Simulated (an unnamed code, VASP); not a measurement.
# CaSb3 in two plane-wave programs, part 2 of 2

Aim: how closely do two programs agree when they are given the same cell, functional and k mesh?

VASP 6.6.1 and the unnamed code.

So far: Starting point; the unnamed code: single point, LDA; VASP: single point, LDA.

**3. VASP: single point, LDA (continued)**

Level of this step: LDA; plane waves and PAW (Sb, Ca_pv) (VASP).

Numbers of over 12 decimals in the logs are rounded to 6 here.

OUTCAR, selected parts (step 3):

```text
ion  position               nearest neighbor table
   1  0.250  0.776  0.311-   2 2.91   2 2.91   7 3.46   7 3.46   2 3.49   2 3.49
   2  0.750  0.360  0.325-   1 2.91   1 2.91   7 3.30   7 3.35   1 3.49   1 3.49
   3  0.250  0.352  0.457-   4 2.98   4 2.98   8 3.27   7 3.28   7 3.28   7 3.28   7 3.28   8 3.64

  LATTYP: Found a simple orthorhombic cell.
 ALAT       =     4.2708039100
 B/A-ratio  =     1.0997302057
 C/A-ratio  =     5.6455026381

 Subroutine GETGRP returns: Found  2 space group operations
 (whereof  1 operations were pure point group operations)

The static configuration has the point symmetry C_1 .
 The point group associated with its full space group is C_1h.

 Found      6 irreducible k-points:

   k-points           NKPTS =      6   k-points in BZ     NKDIM =      6   number of bands    NBANDS=     44

   dimension x,y,z NGX =    18 NGY =   20 NGZ =  108
   dimension x,y,z NGXF=    36 NGYF=   40 NGZF=  216

   ENCUT  =  300.0 eV  22.05 Ry    4.70 a.u.   6.03  6.63 34.05*2*pi/ulx,y,z

   NELECT =      46.0000    total number of electrons

 k-points in reciprocal lattice and weights: Automatic mesh
   0.00000000  0.00000000  0.00000000       0.083
   0.25000000  0.00000000  0.00000000       0.167
   0.50000000  0.00000000  0.00000000       0.083
   0.00000000  0.33333333  0.00000000       0.167
   0.25000000  0.33333333  0.00000000       0.333
   0.50000000  0.33333333  0.00000000       0.167

 dipolmoment           0.000000      0.000000     -0.013032 electrons x Angstroem

 average (electrostatic) potential at core
       1 -92.7975       2 -92.9866       3 -93.0010       4 -93.1563       5 -93.0989
       6 -92.9401       7 -50.1526       8 -49.9011

 E-fermi :   0.3524

 k-point     1 :       0.0000    0.0000    0.0000
  band No.  band energies     occupation
    ...
     18      -1.7712      2.00000
     19      -1.6989      2.00000
     20      -1.4806      2.00000
     21      -0.5245      2.00000
     22       0.0040      2.00000
     23       0.3773      0.47981
     24       0.9830      0.00000
     25       1.7585      0.00000
     26       1.8150      0.00000
     27       2.1028      0.00000
    ...

 k-point     2 :       0.2500    0.0000    0.0000
  band No.  band energies     occupation
    ...
     18      -1.5394      2.00000
     19      -1.4139      2.00000
     20      -1.3223      2.00000
     21      -1.0216      2.00000
     22      -0.1864      2.00000
     23       0.4038      0.14550
     24       0.5424      0.00000
     25       1.6292      0.00000
     26       1.7896      0.00000
     27       2.0543      0.00000
    ...

 k-point     3 :       0.5000    0.0000    0.0000
  band No.  band energies     occupation
    ...
     20      -0.8249      2.00000
     21      -0.7279      2.00000
     22      -0.4290      2.00000
     23      -0.0604      2.00000
     24      -0.0143      2.00000
     25       0.7575      0.00000
     26       0.8576      0.00000
     27       1.3462      0.00000
     28       1.3914      0.00000
     29       2.0140      0.00000
    ...

  Total       -5.5554270     -5.4263566     -1.3424250      0.0000000     -0.2046846      0.0000000
  in kB      -18.4039212    -17.9763390     -4.4471619      0.0000000     -0.6780755      0.0000000
  external PRESSURE =     -13.6091407 kB  Pullay stress =       0.0000000 kB

  energy-cutoff  :      300.00
  volume of cell :      483.63
      direct lattice vectors                 reciprocal lattice vectors
     4.270803910  0.000000000  0.000000000     0.234147955  0.000000000  0.000000000
     0.000000000  4.696732062  0.000000000     0.000000000  0.212913998  0.000000000
     0.000000000  0.000000000 24.110834740     0.000000000  0.000000000  0.041475130

 POSITION                                       TOTAL-FORCE (eV/Angst)
 -----------------------------------------------------------------------------------
      1.06770      3.64446      7.50000         0.000000     -0.311726      0.344716
      3.20310      1.69041      7.84153         0.000000      0.364329      0.061277
      1.06770      1.65537     11.02966         0.000000     -0.101236     -0.334941
      3.20310      1.33847     13.08761         0.000000      0.011785      0.008997
      1.06770      1.36462     15.87255         0.000000      0.006618      0.000778
      3.20310      4.15567     16.14323         0.000000     -0.021997     -0.009780
      3.20310      4.00575     10.19442         0.000000      0.065651     -0.089745
      1.06770      3.72597     13.55636         0.000000     -0.013425      0.018698
 -----------------------------------------------------------------------------------
    total drift:                               -0.000000     -0.000239     -0.000488

  FREE ENERGIE OF THE ION-ELECTRON SYSTEM (eV)
  ---------------------------------------------------
  free  energy   TOTEN  =       -35.9702174992 eV

  energy  without entropy=      -35.9635285609  energy(sigma->0) =      -35.96687303

 vacuum level on the upper side and lower side of the slab         5.345         5.462

 total charge
# of ion       s       p       d       tot
------------------------------------------
    1        1.222   1.152   0.024   2.399
    2        1.216   1.158   0.027   2.400
    3        1.188   1.260   0.027   2.475
    4        1.211   1.217   0.036   2.464
    5        1.215   1.175   0.030   2.420
    6        1.221   1.168   0.027   2.417
    7        0.206   6.136   0.485   6.827
    8        0.212   6.151   0.577   6.940
--------------------------------------------------
tot          7.692  19.418   1.233  28.343

[... 3 further parts left out ...]
```

**4. Differences**

Known differences besides the PAW data sets themselves: the two LDA forms differ slightly; the data sets hold 110 valence electrons in the unnamed code (default PAW (the set named soft_2) files) and 46 in VASP; the cutoff is 420 eV in the unnamed code and 300 eV in VASP (PREC = Normal); the unnamed code makes its cores anew for this functional, VASP keeps those of its LDA data sets. Total energies have different zeros and are not compared.

Both answers:

| quantity | unnamed code | VASP | difference |
| --- | --- | --- | --- |
| work function, lower of the two faces (eV) | 4.99 | 4.99 | 0.00 |
| work function, higher of the two faces (eV) | 5.11 | 5.11 | 0.00 |

Forces (eV/Å; atoms numbered as in POSCAR):

| atom | unnamed code x, y, z | VASP x, y, z |
| --- | --- | --- |
| Sb1 | 0.000, -0.359, 0.348 | 0.000, -0.312, 0.345 |
| Sb2 | 0.000, 0.412, 0.049 | 0.000, 0.364, 0.061 |
| Sb3 | 0.000, -0.113, -0.286 | 0.000, -0.101, -0.335 |
| Sb4 | 0.000, 0.015, -0.027 | 0.000, 0.012, 0.009 |
| Sb5 | 0.000, -0.053, 0.003 | 0.000, 0.007, 0.001 |
| Sb6 | 0.000, 0.039, -0.017 | 0.000, -0.022, -0.010 |
| Ca7 | 0.000, 0.065, -0.091 | 0.000, 0.066, -0.090 |
| Ca8 | 0.000, -0.007, 0.021 | 0.000, -0.013, 0.019 |

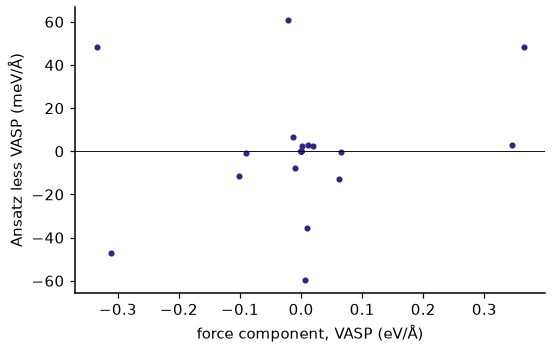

Difference of the force components against their size.

The forces differ by 26 meV/Å r.m.s., which is 18.0 % of the r.m.s. force of 0.14 eV/Å (both taken over all components).

**5. Further runs**

The difference is large enough to ask for its cause, so further runs change the set-up of one program at a time, as the table lists.

| run | r.m.s. force difference (meV/Å) |
| --- | --- |
| as above | 26 |
| unnamed code's larger PAW set (cutoff 620 eV) | 25 |
| norm-conserving potentials (cutoff 1143 eV) | 19 |

Wall times of the further runs, in the table's order: the unnamed code 13 s and the unnamed code 24 s, on 4 threads of Arm Neoverse V2, shared host.

**6. What came out**

```yaml
r_m_s_force_difference_single_point_lda: 26 meV/Å
```

The r.m.s. force difference is 26 meV/Å (single point, LDA), beyond the 12 meV/Å picked in this series as the mark of a large difference. For single point, LDA: no further run halves the r.m.s. force difference; only the unnamed code's side was varied, and the unnamed code's runs with other potentials lie closer to each other than to VASP, which for this quantity points to VASP's side; this was not tested here. How closely two codes agree says nothing of how well the functional describes the real material.

[Lines on the potential files, build, host, timing and source positions are cut from VASP's logs without a mark.]

[Logs are printed without paths, hosts, clocks, repeated set-up lines and the standing remarks that a program may print on its own settings, such as how far it seeks lower states.]

[Hosts, paths, dates, database ids (printed as entryN), source tags and the programs' standing remarks are cut or masked in the printed files.]
